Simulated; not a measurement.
## CH$_{6}$ClOSbSi: molecular dynamics (part 1 of 2)

System: CH$_{6}$ClOSbSi, SMILES C[O][Sb]([SiH3])[Cl].
Method: RKS r2SCAN-d3bj/def2-SVP.

The geometry comes from this level: PBE0-D4/def2-TZVP. Figures and captions count atoms from 1; the log counts them from 0 in places.

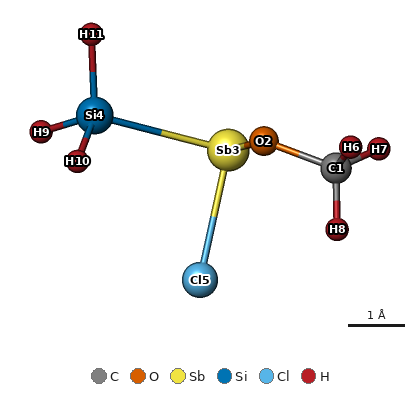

*The input geometry (ball-and-stick view, seen at a tilt; atoms are numbered from 1 in the order of the input). Sticks mark near contacts.*

Bond lengths as drawn: Cl–Sb 2.37 Å, C–H 1.09 to 1.10 Å, C–O 1.41 Å, H–Si 1.48 to 1.49 Å, O–Sb 1.96 Å and Sb–Si 2.59 Å.

## Input file
```yaml
crystal:
  periodic: [false, false, false]
  atoms:
    - {symbol: C, position_ang: [-1.809260, 0.749820, 1.158823]}
    - {symbol: O, position_ang: [-0.566045, 0.180775, 0.810013]}
    - {symbol: Sb, position_ang: [-0.472936, -0.984701, -0.761988]}
    - {symbol: Si, position_ang: [2.114845, -0.870568, -0.649180]}
    - {symbol: Cl, position_ang: [-0.557087, 0.694133, -2.438464]}
    - {symbol: H, position_ang: [-1.713830, 1.168745, 2.163340]}
    - {symbol: H, position_ang: [-2.621386, 0.010689, 1.171629]}
    - {symbol: H, position_ang: [-2.085185, 1.556849, 0.471009]}
    - {symbol: H, position_ang: [2.665043, -1.424967, -1.914090]}
    - {symbol: H, position_ang: [2.507214, 0.549457, -0.484368]}
    - {symbol: H, position_ang: [2.603926, -1.687032, 0.493873]}
basis:
  gaussian: {orbitals: def2-SVP}
hamiltonian: {xc: {name: r2SCAN}, dispersion: d3bj}
md: {timestep: 0.5 fs, n_steps: 20, ensemble: nve, temperature: 500, initial_velocities: maxwell_boltzmann, seed: 807}
```

Launched with:
```bash
dft run in.yaml --threads 4 --pin off --events-out ev --progress --plain --max-ram 11315MiB
```

## What the program printed
```
Warning: the engine holds no damping parameters fitted to this dispersion correction and functional, so the run takes those fitted to r2scan beside the three-body term, which d3bj leaves out (hamiltonian.dispersion, under Limitations)
Functional definition: r2SCAN
  name "r2SCAN"
  cite "Furness, Kaplan, Ning, Perdew & Sun, J. Phys. Chem. Lett. 11, 8208 (2020) doi:10.1021/acs.jpclett.0c02405"
  cite "Furness, Kaplan, Ning, Perdew & Sun, J. Phys. Chem. Lett. 11, 9248 (2020) doi:10.1021/acs.jpclett.0c03077"
  parent r2scan
  parameter k0 = 0.174
  parameter k1 = 0.065
  parameter a1 = 4.9479
  exchange = r2scan_x(k0 = k0, k1 = k1, a1 = a1)
  correlation = r2scan_c
1356 factors; their error is unknown
mean field evaluation 1: about -30104.8211 eV, gradient 5.2e1 eV
mean field evaluation 2: about -30025.9371 eV, gradient 1.7e2 eV
mean field evaluation 4: about -30110.6413 eV, gradient 1.3e1 eV
mean field evaluation 8: about -30111.0779 eV, gradient 3.3e-1 eV
mean field evaluation 16: about -30111.0119 eV, gradient 1.2e-4 eV
mean field -30111.01191424 eV, -1106.5592778712 hartree, gradient 3.8e-5 eV, S^2 0.000000; 0 other end points of the search recorded, 0 dependent functions left out
the calculation of the forces begins
reference -30111.01192536 eV, -1106.5592782802 hartree; 37, 37 occupied and 83, 83 virtual orbitals, 1356 factors
md step     0: t =     0.00 fs  T =   500.0 K  F+E_penalty+E_count = -30111.10023574 eV  E_kin = 0.581670 eV  conserved = -30110.51856574 eV  (28 SCF iters)
these checks for a lower state are left out or cut short: starts, cluster_reference, orbital_swaps, neighbouring_geometries, increment
1356 factors; their error is unknown
mean field -30111.00038200 eV, -1106.5588540693 hartree, gradient 1.3e-5 eV, S^2 0.000000; 0 other end points of the search recorded, 0 dependent functions left out
[... from here on the field's lines of each further geometry are left out, up to the last ...]
md step     1: t =     0.50 fs  T =   490.3 K  F+E_penalty+E_count = -30111.08870576 eV  E_kin = 0.570366 eV  conserved = -30110.51833962 eV  (32 SCF iters)
md step     2: t =     1.00 fs  T =   457.1 K  F+E_penalty+E_count = -30111.04945583 eV  E_kin = 0.531729 eV  conserved = -30110.51772644 eV  (32 SCF iters)
md step     3: t =     1.50 fs  T =   408.3 K  F+E_penalty+E_count = -30110.99186624 eV  E_kin = 0.474944 eV  conserved = -30110.51692252 eV  (32 SCF iters)
md step     4: t =     2.00 fs  T =   354.2 K  F+E_penalty+E_count = -30110.92827914 eV  E_kin = 0.412082 eV  conserved = -30110.51619757 eV  (32 SCF iters)
md step     5: t =     2.50 fs  T =   304.4 K  F+E_penalty+E_count = -30110.86989988 eV  E_kin = 0.354139 eV  conserved = -30110.51576094 eV  (32 SCF iters)
md step     6: t =     3.00 fs  T =   264.7 K  F+E_penalty+E_count = -30110.82358398 eV  E_kin = 0.307924 eV  conserved = -30110.51566010 eV  (32 SCF iters)
md step     7: t =     3.50 fs  T =   236.6 K  F+E_penalty+E_count = -30110.79104562 eV  E_kin = 0.275263 eV  conserved = -30110.51578289 eV  (32 SCF iters)
md step     8: t =     4.00 fs  T =   218.8 K  F+E_penalty+E_count = -30110.77044581 eV  E_kin = 0.254482 eV  conserved = -30110.51596350 eV  (32 SCF iters)
md step     9: t =     4.50 fs  T =   208.7 K  F+E_penalty+E_count = -30110.75885372 eV  E_kin = 0.242763 eV  conserved = -30110.51609098 eV  (32 SCF iters)
md step    10: t =     5.00 fs  T =   204.5 K  F+E_penalty+E_count = -30110.75400348 eV  E_kin = 0.237863 eV  conserved = -30110.51614095 eV  (32 SCF iters)
md step    11: t =     5.50 fs  T =   205.1 K  F+E_penalty+E_count = -30110.75479672 eV  E_kin = 0.238652 eV  conserved = -30110.51614446 eV  (32 SCF iters)
md step    12: t =     6.00 fs  T =   210.4 K  F+E_penalty+E_count = -30110.76094287 eV  E_kin = 0.244801 eV  conserved = -30110.51614196 eV  (32 SCF iters)
md step    13: t =     6.50 fs  T =   220.3 K  F+E_penalty+E_count = -30110.77239534 eV  E_kin = 0.256238 eV  conserved = -30110.51615718 eV  (32 SCF iters)
md step    14: t =     7.00 fs  T =   234.5 K  F+E_penalty+E_count = -30110.78897540 eV  E_kin = 0.272775 eV  conserved = -30110.51620078 eV  (32 SCF iters)
md step    15: t =     7.50 fs  T =   252.6 K  F+E_penalty+E_count = -30110.81016593 eV  E_kin = 0.293879 eV  conserved = -30110.51628658 eV  (32 SCF iters)
md step    16: t =     8.00 fs  T =   273.7 K  F+E_penalty+E_count = -30110.83485468 eV  E_kin = 0.318415 eV  conserved = -30110.51643947 eV  (32 SCF iters)
md step    17: t =     8.50 fs  T =   295.9 K  F+E_penalty+E_count = -30110.86092512 eV  E_kin = 0.344239 eV  conserved = -30110.51668642 eV  (29 SCF iters)
md step    18: t =     9.00 fs  T =   316.2 K  F+E_penalty+E_count = -30110.88488152 eV  E_kin = 0.367863 eV  conserved = -30110.51701888 eV  (32 SCF iters)
md step    19: t =     9.50 fs  T =   330.7 K  F+E_penalty+E_count = -30110.90203584 eV  E_kin = 0.384681 eV  conserved = -30110.51735493 eV  (32 SCF iters)
the calculation of the forces begins
reference -30110.81918839 eV, -1106.5521953272 hartree; 37, 37 occupied and 83, 83 virtual orbitals, 1356 factors
1356 factors; their error is unknown
mean field evaluation 192: about -30110.8192 eV, gradient 8.2e-4 eV
mean field -30110.81917729 eV, -1106.5521949191 hartree, gradient 8.7e-6 eV, S^2 0.000000; 1 other end points of the search recorded, 0 dependent functions left out
the calculation of the forces begins
reference -30110.81918839 eV, -1106.5521953272 hartree; 37, 37 occupied and 83, 83 virtual orbitals, 1356 factors
md step    20: t =    10.00 fs  T =   335.4 K  F+E_penalty+E_count = -30110.90775783 eV  E_kin = 0.390202 eV  conserved = -30110.51755550 eV  (30 SCF iters)
```

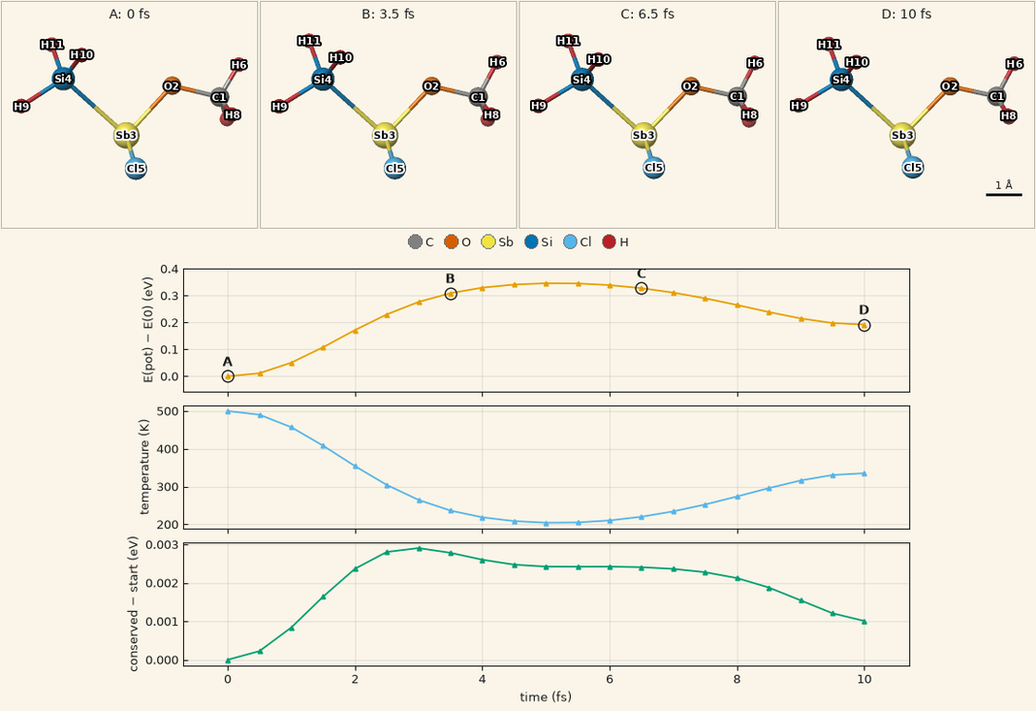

*Frames of the molecular dynamics (ball-and-stick, seen at a tilt) above the curves, on which the letters mark them.*

The trajectory kept here has 21 frames over 10 fs. The temperature starts at 500 K, ranges from 204 to 500 K and averages 262 K over the second half. The potential energy ends 0.192 eV above its first value. The conserved quantity stays within 0.0029 eV. After an unweighted best fit of the last frame on the first, the root-mean-square displacement is 0.09 Å.

```
Total energy: -30110.90776894 eV, -1106.5554506021 hartree
Atom 0 at    -1.801924     0.766775     1.175405 Å, force    -1.076486     0.318619    -0.754588 eV/Å
Atom 1 at    -0.598401     0.198430     0.807997 Å, force     0.885194    -0.752770     0.158188 eV/Å
Atom 2 at    -0.465247    -0.994093    -0.769351 Å, force    -0.577048    -0.852898     0.172723 eV/Å
Atom 3 at     2.075418    -0.860676    -0.651790 Å, force     0.094815     0.588303    -1.004952 eV/Å
Atom 4 at    -0.541470     0.695758    -2.408066 Å, force    -0.005343     0.524577    -0.600051 eV/Å
Atom 5 at    -1.594142     1.330313     2.066164 Å, force    -0.209669     0.238442     1.142747 eV/Å
Atom 6 at    -2.703274     0.088563     1.284515 Å, force     0.809189     0.185915     0.160972 eV/Å
Atom 7 at    -2.085806     1.531447     0.440321 Å, force    -0.315324     0.215112    -0.321492 eV/Å
Atom 8 at     2.657939    -1.439717    -1.879983 Å, force    -0.043997    -0.320856    -0.347531 eV/Å
Atom 9 at     2.472547     0.555767    -0.727893 Å, force     0.023707     0.384709     0.287094 eV/Å
Atom 10 at     2.655183    -1.573152     0.445805 Å, force     0.414962    -0.529152     1.106891 eV/Å
Dipole moment:    -0.122083    -0.368198     0.236102 e Å
```

## Trajectory as extended XYZ (Å, eV, eV/Å), 19 of the 21 frames kept, from step=0 to step=20
```
11
Properties=species:S:1:pos:R:3:forces:R:3 step=0 time_fs=0.0 energy=-30111.10024 temperature=500.0
C    -1.8093    0.7498    1.1588    0.2136  -0.1057  -0.0317
O    -0.5660    0.1808    0.8100    0.1351   0.4226   0.6508
Sb   -0.4729   -0.9847   -0.7620   -0.0451  -0.9389  -0.3443
Si    2.1148   -0.8706   -0.6492   -0.0769   0.0134   0.0152
Cl   -0.5571    0.6941   -2.4385    0.0024   0.3849  -0.4054
H    -1.7138    1.1687    2.1633    0.0059   0.1357   0.2870
H    -2.6214    0.0107    1.1716   -0.2772  -0.1865   0.0206
H    -2.0852    1.5568    0.4710   -0.1133   0.2553  -0.1952
H     2.6650   -1.4250   -1.9141    0.0564  -0.0432  -0.1140
H     2.5072    0.5495   -0.4844    0.0407   0.1322   0.0146
H     2.6039   -1.6870    0.4939    0.0584  -0.0698   0.1025
11
Properties=species:S:1:pos:R:3:forces:R:3 step=1 time_fs=0.5 energy=-30111.08871 temperature=490.3
C    -1.8094    0.7469    1.1594    0.5806   0.6750   0.1394
O    -0.5685    0.1821    0.8094    0.2127   0.3014   0.5932
Sb   -0.4725   -0.9850   -0.7623   -0.0695  -0.9487  -0.3195
Si    2.1120   -0.8698   -0.6498    0.1969  -0.1459   0.2478
Cl   -0.5563    0.6939   -2.4366    0.0033   0.3958  -0.4190
H    -1.6959    1.1898    2.1625   -0.1122  -0.0669   0.0266
H    -2.6186    0.0274    1.1690   -0.6284  -0.5677   0.1091
H    -2.0837    1.5586    0.4702   -0.0879   0.1710  -0.1478
H     2.6691   -1.4266   -1.9189    0.0000  -0.0127  -0.0051
H     2.5081    0.5586   -0.4999    0.0049  -0.0017   0.0293
H     2.6174   -1.6986    0.5134   -0.1003   0.2004  -0.2540
11
Properties=species:S:1:pos:R:3:forces:R:3 step=2 time_fs=1.0 energy=-30111.04946 temperature=457.1
C    -1.8095    0.7441    1.1600    0.9352   1.4376   0.2950
O    -0.5709    0.1834    0.8090    0.2865   0.1803   0.5362
Sb   -0.4721   -0.9853   -0.7627   -0.0947  -0.9570  -0.2946
Si    2.1092   -0.8690   -0.6503    0.4520  -0.2679   0.4310
Cl   -0.5555    0.6937   -2.4348    0.0041   0.4060  -0.4318
H    -1.6783    1.2106    2.1617   -0.2367  -0.2743  -0.2234
H    -2.6172    0.0427    1.1666   -0.9587  -0.9164   0.1925
H    -2.0825    1.5608    0.4691   -0.0605   0.0762  -0.0915
H     2.6732   -1.4283   -1.9237   -0.0557   0.0171   0.1004
H     2.5090    0.5678   -0.5154   -0.0307  -0.1332   0.0458
H     2.6306   -1.7097    0.5322   -0.2408   0.4316  -0.5595
11
Properties=species:S:1:pos:R:3:forces:R:3 step=3 time_fs=1.5 energy=-30110.99187 temperature=408.3
C    -1.8094    0.7415    1.1606    1.2194   2.1103   0.4183
O    -0.5733    0.1848    0.8086    0.3571   0.0609   0.4807
Sb   -0.4717   -0.9856   -0.7630   -0.1208  -0.9633  -0.2695
Si    2.1065   -0.8683   -0.6508    0.6832  -0.3549   0.5663
Cl   -0.5548    0.6936   -2.4331    0.0049   0.4154  -0.4438
H    -1.6613    1.2308    2.1604   -0.3607  -0.4720  -0.4379
H    -2.6182    0.0558    1.1647   -1.2139  -1.1852   0.2683
H    -2.0814    1.5632    0.4677   -0.0345  -0.0210  -0.0337
H     2.6772   -1.4299   -1.9283   -0.1089   0.0444   0.1983
H     2.5098    0.5766   -0.5307   -0.0648  -0.2569   0.0640
H     2.6432   -1.7198    0.5498   -0.3610   0.6224  -0.8111
11
Properties=species:S:1:pos:R:3:forces:R:3 step=4 time_fs=2.0 energy=-30110.92828 temperature=354.2
C    -1.8090    0.7394    1.1613    1.3761   2.6308   0.5002
O    -0.5757    0.1862    0.8083    0.4255  -0.0554   0.4276
Sb   -0.4712   -0.9860   -0.7634   -0.1479  -0.9677  -0.2442
Si    2.1038   -0.8676   -0.6513    0.8877  -0.4120   0.6595
Cl   -0.5540    0.6935   -2.4313    0.0055   0.4241  -0.4551
H    -1.6451    1.2499    2.1581   -0.4774  -0.6477  -0.6002
H    -2.6221    0.0661    1.1634   -1.3415  -1.3330   0.3350
H    -2.0804    1.5655    0.4662   -0.0128  -0.1133   0.0192
H     2.6809   -1.4315   -1.9324   -0.1580   0.0678   0.2853
H     2.5105    0.5848   -0.5459   -0.0963  -0.3682   0.0839
H     2.6550   -1.7284    0.5654   -0.4609   0.7746  -1.0111
```

Time and hardware: the run behind this (11 atoms in its input) took 35 s of wall time on 4 threads of Intel Xeon Platinum 8488C. The host was shared, so the time is rough. The program was a development build.
